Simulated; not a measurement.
# NaC (doublet): wave-function methods side by side, cc-pVTZ

How much of the correlation energy of NaC (doublet) does each wave-function method recover here?

Computed with an electronic-structure code, Gaussian basis. Level: cc-pVTZ, core rule «outside noble gas», up to 6 orbitals frozen.

To be run: UHF; CCSD(T) on ROHF; CCSD(T) on UHF; BCCD(T) on ROHF; CISD as a restricted active space (open shells left free, so some higher excitations enter); CCSDT(Q) on ROHF; CCSDT(Q) on UHF.

30 further runs of the same task are left out: 11 for a known fault of the program, 9 that didn't finish, 10 set aside as unsound or not needed. Runs told in other sessions of the task aren't counted.

**1. The system**

The geometry is a PBE0/def2-TZVP stationary point (not a proven minimum) of the parent state, kept for this charge and spin.

2 atoms, charge 0, spin multiplicity 2.

Atoms are counted from 1 here; the program's logs count them from 0.

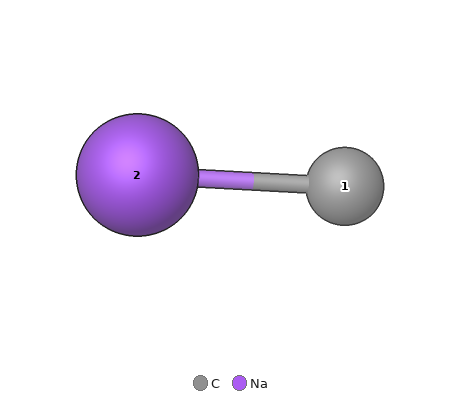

The geometry (carbon grey, sodium purple); atoms are numbered from 1 in the order of the file.

In the tables R marks a restricted open-shell determinant and U an unrestricted one; energies count from the table's Hartree-Fock row.

**2. UHF**

Contents of in.yaml:

```yaml
crystal:
  periodic: [false, false, false]
  atoms:
    - {symbol: C, position_ang: [0.000000, 0.000000, 0.000000]}
    - {symbol: Na, position_ang: [0.000000, 0.000000, 2.228800]}
basis:
  gaussian: {orbitals: cc-pVTZ}
magnetization: {spin_polarized: true, initial_magnetization: 1}
hamiltonian: {xc: hf}
output: {orbitals: {seedname: orbitals}}
```

Launch:

```console
$ dft run in.yaml --threads 1 --pin off --events-out ev --progress --plain --max-ram 2393MiB
```

Output:

```text
Functional definition: HF
  name "HF"
  cite "Fock, Z. Phys. 61, 126 (1930) doi:10.1007/BF01340294"
  parent pbe
  exchange = exact_x
  correlation = 0
544 factors; their error is unknown
mean field evaluation 1: about -5428.7025 eV, gradient 7.3e0 eV
mean field evaluation 2: about -5429.0209 eV, gradient 2.1e0 eV
mean field evaluation 4: about -5429.0886 eV, gradient 5.5e-1 eV
mean field evaluation 8: about -5428.9885 eV, gradient 1.2e0 eV
mean field evaluation 16: about -5429.5789 eV, gradient 9.6e-5 eV
mean field evaluation 32: about -5430.3346 eV, gradient 8.7e-5 eV
mean field evaluation 64: about -5430.2874 eV, gradient 1.0e-1 eV
mean field evaluation 96: about -5430.2543 eV, gradient 3.1e-1 eV
mean field evaluation 128: about -5430.0933 eV, gradient 2.6e-1 eV
mean field evaluation 160: about -5429.0886 eV, gradient 5.5e-1 eV
mean field -5430.33461504 eV, -199.5611162898 hartree, gradient 4.7e-6 eV, S^2 1.762153; 6 other end points of the search recorded, 0 dependent functions left out
reference -5430.33461504 eV, -199.5611162898 hartree; 9, 8 occupied and 55, 56 virtual orbitals, 544 factors
Total energy: -5430.33461504 eV, -199.5611162898 hartree
```

Run time: 1.6 s. Hardware: 1 thread of Arm Neoverse V1, shared host.

From the report: ⟨S²⟩ of the determinant 1.762 (pure doublet: 0.75). The determinant of HF (⟨S²⟩ 1.76) is far from a pure spin state, so its energy mixes those of several spin states; that is harmless only where they are near-degenerate.

**3. CCSD(T) on ROHF**

Contents of in.yaml:

```yaml
crystal:
  periodic: [false, false, false]
  atoms:
    - {symbol: C, position_ang: [0.000000, 0.000000, 0.000000]}
    - {symbol: Na, position_ang: [0.000000, 0.000000, 2.228800]}
basis:
  gaussian: {orbitals: cc-pVTZ}
magnetization: {spin_polarized: false, initial_magnetization: 1}
correlation: {method: ccsd_t, electrons: outside_noble_gas}
```

The command is unchanged.

Output:

```text
Functional definition: HF
  name "HF"
  cite "Fock, Z. Phys. 61, 126 (1930) doi:10.1007/BF01340294"
  parent pbe
  exchange = exact_x
  correlation = 0
367 factors; integrals over basis functions are off by at most 1.3e-3 eV
mean field evaluation 1: about -5428.7564 eV, gradient 8.7e0 eV
mean field evaluation 2: about -5428.7878 eV, gradient 8.7e0 eV
mean field evaluation 4: about -5429.0615 eV, gradient 1.4e0 eV
mean field evaluation 8: about -5429.0707 eV, gradient 4.6e-3 eV
mean field evaluation 16: about -5429.0612 eV, gradient 1.4e0 eV
mean field evaluation 32: about -5428.3525 eV, gradient 1.7e-6 eV
mean field evaluation 64: about -5429.0706 eV, gradient 6.3e-2 eV
mean field evaluation 96: about -5428.4241 eV, gradient 6.8e0 eV
mean field evaluation 128: about -5427.4315 eV, gradient 1.2e1 eV
mean field evaluation 160: about -5428.7252 eV, gradient 1.1e-4 eV
mean field evaluation 192: about -5423.8341 eV, gradient 7.7e-1 eV
mean field evaluation 224: about -5423.3949 eV, gradient 1.4e0 eV
mean field evaluation 256: about -5425.4003 eV, gradient 1.2e0 eV
mean field evaluation 288: about -5424.6645 eV, gradient 7.2e-2 eV
mean field evaluation 320: about -5425.0872 eV, gradient 2.8e-4 eV
mean field evaluation 352: about -5429.0612 eV, gradient 1.4e0 eV
mean field evaluation 384: about -5428.7252 eV, gradient 2.5e-3 eV
mean field evaluation 416: about -5428.3499 eV, gradient 3.1e-1 eV
mean field evaluation 448: about -5427.0642 eV, gradient 2.4e-1 eV
mean field evaluation 480: about -5422.9975 eV, gradient 4.9e0 eV
mean field evaluation 512: about -5424.1762 eV, gradient 1.8e0 eV
mean field evaluation 544: about -5427.0651 eV, gradient 5.5e-3 eV
mean field evaluation 576: about -5425.2154 eV, gradient 9.3e-1 eV
mean field evaluation 608: about -5425.6756 eV, gradient 4.2e0 eV
mean field evaluation 640: about -5425.3173 eV, gradient 8.4e0 eV
mean field -5429.07067124 eV, -199.5146672116 hartree, gradient 1.9e-6 eV, S^2 0.750000; 15 other end points of the search recorded, 0 dependent functions left out
mean field evaluation 672: about -5429.5795 eV, gradient 4.2e-4 eV
mean field evaluation 704: about -5429.5705 eV, gradient 3.5e-1 eV
mean field evaluation 736: about -5429.5795 eV, gradient 1.0e-5 eV
mean field evaluation 768: about -5429.1010 eV, gradient 1.3e0 eV
mean field evaluation 800: about -5429.1332 eV, gradient 3.5e-1 eV
mean field evaluation 832: about -5430.2746 eV, gradient 2.1e-1 eV
mean field evaluation 864: about -5428.4631 eV, gradient 4.0e-1 eV
mean field evaluation 896: about -5430.3190 eV, gradient 1.1e-1 eV
determinant -5429.07067124 eV, -199.5146672116 hartree, with singles and doubles -5432.86085781 eV, -199.6539539993 hartree
determinant -5428.72523658 eV, -199.5019727224 hartree, with singles and doubles -5432.45454375 eV, -199.6390222327 hartree
determinant -5428.35252100 eV, -199.4882756772 hartree, with singles and doubles -5432.19352192 eV, -199.6294298575 hartree
determinant -5427.06510871 eV, -199.4409641481 hartree, with singles and doubles -5430.37964695 eV, -199.5627711819 hartree
determinant -5429.07067124 eV, -199.5146672116 hartree, with singles and doubles -5432.80041361 eV, -199.6517327158 hartree
determinant -5428.72523658 eV, -199.5019727224 hartree, with singles and doubles -5432.41510245 eV, -199.6375727919 hartree
unrestricted determinant -5430.33517066 eV, -199.5611367085 hartree, S^2 1.7622
6 core orbitals not correlated: weight in the atoms' cores, before any rotation towards them, 1.000 or more for the frozen orbitals, at most 0.000 for the correlated occupied ones
reference -5429.07067124 eV, -199.5146672116 hartree; 3, 2 occupied and 55, 56 virtual orbitals, 367 factors
second order -2.98890187 eV of doubles, -0.06831444 eV of singles
cycle   1  -3.72974342 eV  change   -1.0e-6 eV  update   3.6e-6
cycle   2  -3.72974398 eV  change   -5.6e-7 eV  update   2.8e-6
perturbative correction -0.17606435 eV, -0.0064702455 hartree
Total energy: -5432.97647957 eV, -199.6582030203 hartree
```

Run time: 8 s. Hardware: 1 thread of Arm Neoverse V1, shared host.

From the report: correlation -3.9058 eV; T1 0.042; largest double amplitude 0.07.

**4. CCSD(T) on UHF**

in.yaml: that of step 3 with these lines changed.

```diff
@@ -7,3 +7,3 @@
   gaussian: {orbitals: cc-pVTZ}
-magnetization: {spin_polarized: false, initial_magnetization: 1}
+magnetization: {spin_polarized: true, initial_magnetization: 1}
 correlation: {method: ccsd_t, electrons: outside_noble_gas}
```

The command is unchanged.

Output:

```text
Functional definition: HF
  name "HF"
  cite "Fock, Z. Phys. 61, 126 (1930) doi:10.1007/BF01340294"
  parent pbe
  exchange = exact_x
  correlation = 0
367 factors; integrals over basis functions are off by at most 1.3e-3 eV
mean field evaluation 1: about -5428.8155 eV, gradient 7.3e0 eV
mean field evaluation 2: about -5428.8480 eV, gradient 7.3e0 eV
mean field evaluation 4: about -5429.2176 eV, gradient 1.0e0 eV
mean field evaluation 8: about -5429.2546 eV, gradient 5.8e-1 eV
mean field evaluation 16: about -5429.5795 eV, gradient 6.8e-6 eV
mean field evaluation 32: about -5430.3352 eV, gradient 5.5e-5 eV
mean field evaluation 64: about -5429.2379 eV, gradient 5.7e-1 eV
mean field evaluation 96: about -5429.0207 eV, gradient 2.6e0 eV
mean field evaluation 128: about -5430.3349 eV, gradient 8.3e-2 eV
mean field evaluation 160: about -5424.6761 eV, gradient 1.2e1 eV
mean field evaluation 192: about -5428.4765 eV, gradient 2.8e-6 eV
mean field evaluation 224: about -5430.3098 eV, gradient 1.2e0 eV
mean field evaluation 256: about -5429.2135 eV, gradient 2.0e0 eV
mean field evaluation 288: about -5430.2868 eV, gradient 2.0e-1 eV
mean field evaluation 320: about -5429.3664 eV, gradient 2.3e0 eV
mean field evaluation 352: about -5430.2589 eV, gradient 6.6e-1 eV
mean field evaluation 384: about -5430.1466 eV, gradient 3.8e0 eV
mean field evaluation 416: about -5429.4033 eV, gradient 7.3e-1 eV
mean field evaluation 448: about -5429.1228 eV, gradient 4.7e-1 eV
mean field evaluation 480: about -5429.0546 eV, gradient 1.5e0 eV
mean field evaluation 512: about -5428.7868 eV, gradient 1.1e0 eV
mean field evaluation 544: about -5428.8064 eV, gradient 5.9e-1 eV
mean field evaluation 576: about -5428.8920 eV, gradient 5.9e-1 eV
mean field evaluation 608: about -5428.8167 eV, gradient 1.6e0 eV
mean field evaluation 640: about -5426.2677 eV, gradient 1.5e0 eV
mean field evaluation 672: about -5425.2753 eV, gradient 4.1e0 eV
mean field evaluation 704: about -5426.8444 eV, gradient 4.5e-2 eV
mean field evaluation 736: about -5426.6570 eV, gradient 2.8e-1 eV
mean field evaluation 768: about -5427.6012 eV, gradient 3.1e0 eV
mean field evaluation 800: about -5425.7542 eV, gradient 8.3e0 eV
mean field evaluation 832: about -5430.1213 eV, gradient 2.7e0 eV
mean field evaluation 864: about -5429.1269 eV, gradient 2.0e-1 eV
mean field evaluation 896: about -5428.8384 eV, gradient 1.9e-1 eV
mean field evaluation 928: about -5428.4765 eV, gradient 1.2e-3 eV
mean field evaluation 960: about -5429.2720 eV, gradient 3.6e0 eV
mean field evaluation 992: about -5428.6565 eV, gradient 1.4e-1 eV
mean field evaluation 1024: about -5428.9876 eV, gradient 1.8e0 eV
mean field evaluation 1056: about -5429.0001 eV, gradient 1.0e0 eV
mean field evaluation 1088: about -5427.3538 eV, gradient 1.8e-3 eV
mean field evaluation 1120: about -5426.9334 eV, gradient 4.2e-1 eV
mean field evaluation 1152: about -5426.9730 eV, gradient 1.0e-1 eV
mean field evaluation 1184: about -5427.3837 eV, gradient 1.2e0 eV
mean field evaluation 1216: about -5421.0903 eV, gradient 1.5e1 eV
mean field evaluation 1248: about -5428.7664 eV, gradient 1.2e0 eV
mean field evaluation 1280: about -5428.8419 eV, gradient 2.1e-1 eV
mean field evaluation 1312: about -5430.1269 eV, gradient 9.0e-1 eV
mean field evaluation 1344: about -5429.1309 eV, gradient 3.7e-4 eV
mean field evaluation 1376: about -5430.2480 eV, gradient 8.7e-2 eV
mean field evaluation 1408: about -5429.8622 eV, gradient 1.9e0 eV
mean field evaluation 1440: about -5428.4765 eV, gradient 2.5e-3 eV
mean field evaluation 1472: about -5428.8186 eV, gradient 7.8e-1 eV
mean field evaluation 1504: about -5427.3417 eV, gradient 2.5e0 eV
mean field evaluation 1536: about -5424.4934 eV, gradient 1.4e1 eV
mean field evaluation 1568: about -5426.5426 eV, gradient 3.3e0 eV
mean field evaluation 1600: about -5428.7678 eV, gradient 8.4e0 eV
mean field evaluation 1632: about -5429.0874 eV, gradient 3.3e-1 eV
mean field -5430.33517066 eV, -199.5611367085 hartree, gradient 4.3e-6 eV, S^2 1.762153; 26 other end points of the search recorded, 0 dependent functions left out
determinant -5430.33517066 eV, -199.5611367085 hartree, with singles and doubles -5433.47362238 eV, -199.6764726819 hartree
determinant -5430.27667187 eV, -199.5589869175 hartree, with singles and doubles -5433.45303307 eV, -199.6757160387 hartree
determinant -5430.24842537 eV, -199.5579488777 hartree, with singles and doubles -5433.43672394 eV, -199.6751166891 hartree
determinant -5429.57946541 eV, -199.5333650529 hartree, with singles and doubles -5432.68617467 eV, -199.6475345120 hartree
determinant -5429.13086203 eV, -199.5168791825 hartree, with singles and doubles -5432.76280052 eV, -199.6503504604 hartree
determinant -5428.84192555 eV, -199.5062609628 hartree, with singles and doubles -5432.46066285 eV, -199.6392471055 hartree
determinant -5428.65755958 eV, -199.4994856382 hartree, with singles and doubles -5431.25996982 eV, -199.5951224508 hartree
determinant -5427.35379206 eV, -199.4515730658 hartree, with singles and doubles -5430.02361066 eV, -199.5496870897 hartree
determinant -5427.15433855 eV, -199.4442432843 hartree, with singles and doubles -5429.63261782 eV, -199.5353183676 hartree
determinant -5427.05814869 eV, -199.4407083721 hartree, with singles and doubles -5429.57822568 eV, -199.5333194935 hartree
determinant -5426.97291234 eV, -199.4375759941 hartree, with singles and doubles -5429.86364029 eV, -199.5438082868 hartree
determinant -5426.84456173 eV, -199.4328591961 hartree, with singles and doubles -5429.48518547 eV, -199.5299003289 hartree
determinant -5430.33517066 eV, -199.5611367085 hartree, with singles and doubles -5433.49630451 eV, -199.6773062346 hartree
determinant -5430.27667187 eV, -199.5589869175 hartree, with singles and doubles -5433.46845565 eV, -199.6762828081 hartree
determinant -5430.24842537 eV, -199.5579488777 hartree, with singles and doubles -5433.46317812 eV, -199.6760888623 hartree
6 core orbitals not correlated: weight in the atoms' cores, before any rotation towards them, 1.000 or more for the frozen orbitals, at most 0.000 for the correlated occupied ones
reference -5430.24842537 eV, -199.5579488777 hartree; 3, 2 occupied and 55, 56 virtual orbitals, 367 factors
second order -2.41774814 eV of doubles, -0.00000000 eV of singles
cycle   1  -3.21475521 eV  change   -2.5e-6 eV  update   4.5e-6
cycle   2  -3.21475901 eV  change   -3.8e-6 eV  update   3.7e-6
cycle   3  -3.21476485 eV  change   -5.8e-6 eV  update   2.8e-6
cycle   4  -3.21476878 eV  change   -3.9e-6 eV  update   1.8e-6
cycle   5  -3.21477117 eV  change   -2.4e-6 eV  update   1.2e-6
cycle   6  -3.21477363 eV  change   -2.5e-6 eV  update   8.1e-7
perturbative correction -0.32613503 eV, -0.0119852413 hartree
WARN: the results are in doubt because among natural orbitals full CI differs from the method by +1.241 eV
Total energy: -5433.78933402 eV, -199.6880748706 hartree
In doubt: among natural orbitals full CI differs from the method by +1.241 eV
```

Wall time 16 s (1 thread of Arm Neoverse V1, shared host).

From the report: ⟨S²⟩ of the determinant 1.774 (pure doublet: 0.75); correlation -3.5409 eV; T1 0.019; largest double amplitude 0.10. The determinant of CCSD(T) (⟨S²⟩ 1.77) is far from a pure spin state, so its energy mixes those of several spin states; high orders of coupled cluster remove much of that, low ones don't. Mind the lines of doubt at the end of the log.

**5. BCCD(T) on ROHF**

Contents of in.yaml:

```yaml
crystal:
  periodic: [false, false, false]
  atoms:
    - {symbol: C, position_ang: [0.000000, 0.000000, 0.000000]}
    - {symbol: Na, position_ang: [0.000000, 0.000000, 2.228800]}
basis:
  gaussian: {orbitals: cc-pVTZ}
magnetization: {spin_polarized: false, initial_magnetization: 1}
correlation: {method: bccd_t, electrons: outside_noble_gas}
```

Launched as before.

Output:

```text
Functional definition: HF
  name "HF"
  cite "Fock, Z. Phys. 61, 126 (1930) doi:10.1007/BF01340294"
  parent pbe
  exchange = exact_x
  correlation = 0
367 factors; integrals over basis functions are off by at most 1.3e-3 eV
mean field evaluation 1: about -5428.7564 eV, gradient 8.7e0 eV
mean field evaluation 2: about -5428.7878 eV, gradient 8.7e0 eV
mean field evaluation 4: about -5429.0615 eV, gradient 1.4e0 eV
mean field evaluation 8: about -5429.0707 eV, gradient 4.6e-3 eV
mean field evaluation 16: about -5429.0612 eV, gradient 1.4e0 eV
mean field evaluation 32: about -5428.3525 eV, gradient 1.7e-6 eV
mean field evaluation 64: about -5429.0706 eV, gradient 6.3e-2 eV
mean field evaluation 96: about -5428.4241 eV, gradient 6.8e0 eV
mean field evaluation 128: about -5427.4315 eV, gradient 1.2e1 eV
mean field evaluation 160: about -5428.7252 eV, gradient 1.1e-4 eV
mean field evaluation 192: about -5423.8341 eV, gradient 7.7e-1 eV
mean field evaluation 224: about -5423.3949 eV, gradient 1.4e0 eV
mean field evaluation 256: about -5425.4003 eV, gradient 1.2e0 eV
mean field evaluation 288: about -5424.6645 eV, gradient 7.2e-2 eV
mean field evaluation 320: about -5425.0872 eV, gradient 2.8e-4 eV
mean field evaluation 352: about -5429.0612 eV, gradient 1.4e0 eV
mean field evaluation 384: about -5428.7252 eV, gradient 2.5e-3 eV
mean field evaluation 416: about -5428.3499 eV, gradient 3.1e-1 eV
mean field evaluation 448: about -5427.0642 eV, gradient 2.4e-1 eV
mean field evaluation 480: about -5422.9975 eV, gradient 4.9e0 eV
mean field evaluation 512: about -5424.1762 eV, gradient 1.8e0 eV
mean field evaluation 544: about -5427.0651 eV, gradient 5.5e-3 eV
mean field evaluation 576: about -5425.2154 eV, gradient 9.3e-1 eV
mean field evaluation 608: about -5425.6756 eV, gradient 4.2e0 eV
mean field evaluation 640: about -5425.3173 eV, gradient 8.4e0 eV
mean field -5429.07067124 eV, -199.5146672116 hartree, gradient 1.9e-6 eV, S^2 0.750000; 15 other end points of the search recorded, 0 dependent functions left out
mean field evaluation 672: about -5429.5795 eV, gradient 4.2e-4 eV
mean field evaluation 704: about -5429.5705 eV, gradient 3.5e-1 eV
mean field evaluation 736: about -5429.5795 eV, gradient 1.0e-5 eV
mean field evaluation 768: about -5429.1010 eV, gradient 1.3e0 eV
mean field evaluation 800: about -5429.1332 eV, gradient 3.5e-1 eV
mean field evaluation 832: about -5430.2746 eV, gradient 2.1e-1 eV
mean field evaluation 864: about -5428.4631 eV, gradient 4.0e-1 eV
mean field evaluation 896: about -5430.3190 eV, gradient 1.1e-1 eV
determinant -5429.07067124 eV, -199.5146672116 hartree, with singles and doubles -5432.86085781 eV, -199.6539539993 hartree
determinant -5428.72523658 eV, -199.5019727224 hartree, with singles and doubles -5432.45454375 eV, -199.6390222327 hartree
determinant -5428.35252100 eV, -199.4882756772 hartree, with singles and doubles -5432.19352192 eV, -199.6294298575 hartree
determinant -5427.06510871 eV, -199.4409641481 hartree, with singles and doubles -5430.37964695 eV, -199.5627711819 hartree
determinant -5429.07067124 eV, -199.5146672116 hartree, with singles and doubles -5432.80041361 eV, -199.6517327158 hartree
determinant -5428.72523658 eV, -199.5019727224 hartree, with singles and doubles -5432.41510245 eV, -199.6375727919 hartree
unrestricted determinant -5430.33517066 eV, -199.5611367085 hartree, S^2 1.7622
6 core orbitals not correlated: weight in the atoms' cores, before any rotation towards them, 1.000 or more for the frozen orbitals, at most 0.000 for the correlated occupied ones
reference -5429.07067124 eV, -199.5146672116 hartree; 3, 2 occupied and 55, 56 virtual orbitals, 367 factors
second order -2.98890187 eV of doubles, -0.06831444 eV of singles
cycle   1  -3.72868155 eV  change    1.1e-3 eV  update   1.3e-2
cycle   2  -3.73094797 eV  change   -2.3e-3 eV  update   4.6e-3
cycle   3  -3.73142934 eV  change   -4.8e-4 eV  update   3.5e-3
cycle   4  -3.73037385 eV  change    1.1e-3 eV  update   2.4e-3
cycle   5  -3.73058465 eV  change   -2.1e-4 eV  update   1.7e-3
cycle   6  -3.73073407 eV  change   -1.5e-4 eV  update   1.2e-3
cycle   7  -3.73033134 eV  change    4.0e-4 eV  update   6.6e-4
cycle   8  -3.73026747 eV  change    6.4e-5 eV  update   3.1e-4
cycle   9  -3.73029121 eV  change   -2.4e-5 eV  update   1.6e-4
cycle  10  -3.73025472 eV  change    3.6e-5 eV  update   8.7e-5
cycle  11  -3.73019977 eV  change    5.5e-5 eV  update   5.5e-5
cycle  12  -3.73017336 eV  change    2.6e-5 eV  update   3.6e-5
cycle  13  -3.73014180 eV  change    3.2e-5 eV  update   2.2e-5
cycle  14  -3.73012796 eV  change    1.4e-5 eV  update   1.5e-5
cycle  15  -3.73011950 eV  change    8.5e-6 eV  update   8.3e-6
cycle  16  -3.73011644 eV  change    3.1e-6 eV  update   5.5e-6
cycle  17  -3.73011376 eV  change    2.7e-6 eV  update   3.8e-6
perturbative correction -0.17280904 eV, -0.0063506150 hartree
Total energy: -5432.97359404 eV, -199.6580969791 hartree
```

Wall time 8.5 s (1 thread of Arm Neoverse V1, shared host).

From the report: correlation -3.9029 eV; largest double amplitude 0.07.

**6. CISD as a restricted active space (open shells left free, so some higher excitations enter)**

in.yaml: that of step 5 with these lines changed.

```diff
@@ -8,2 +8,2 @@
 magnetization: {spin_polarized: false, initial_magnetization: 1}
-correlation: {method: bccd_t, electrons: outside_noble_gas}
+correlation: {active_space: {ras: {orbitals: [2, 1, 55], electrons: 5, max_holes: 2, max_particles: 2}, fixed_orbitals: true}}
```

The command is unchanged.

Output:

```text
Functional definition: HF
  name "HF"
  cite "Fock, Z. Phys. 61, 126 (1930) doi:10.1007/BF01340294"
  parent pbe
  exchange = exact_x
  correlation = 0
367 factors; integrals over basis functions are off by at most 1.3e-3 eV
mean field evaluation 1: about -5428.7564 eV, gradient 8.7e0 eV
mean field evaluation 2: about -5428.7878 eV, gradient 8.7e0 eV
mean field evaluation 4: about -5429.0615 eV, gradient 1.4e0 eV
mean field evaluation 8: about -5429.0707 eV, gradient 4.6e-3 eV
mean field evaluation 16: about -5415.2356 eV, gradient 2.9e1 eV
mean field evaluation 32: about -5429.0677 eV, gradient 3.1e-1 eV
mean field evaluation 64: about -5428.3841 eV, gradient 3.4e-1 eV
mean field evaluation 96: about -5428.8314 eV, gradient 4.0e0 eV
mean field evaluation 128: about -5428.7252 eV, gradient 3.2e-3 eV
mean field evaluation 160: about -5429.0697 eV, gradient 2.0e-1 eV
mean field -5429.07067124 eV, -199.5146672116 hartree, gradient 1.9e-6 eV, S^2 0.750000; 14 other end points of the search recorded, 0 dependent functions left out
reference -5429.07067124 eV, -199.5146672116 hartree; 9, 8 occupied and 55, 56 virtual orbitals, 367 factors
state -5432.65992253 eV, -199.6465697637 hartree
Total energy: -5432.65992253 eV, -199.6465697637 hartree
```

It took 2.3 s on 1 thread of Arm Neoverse V1, shared host.

From the report: 9,346 determinants.

(Continued in part 2 of 2.)
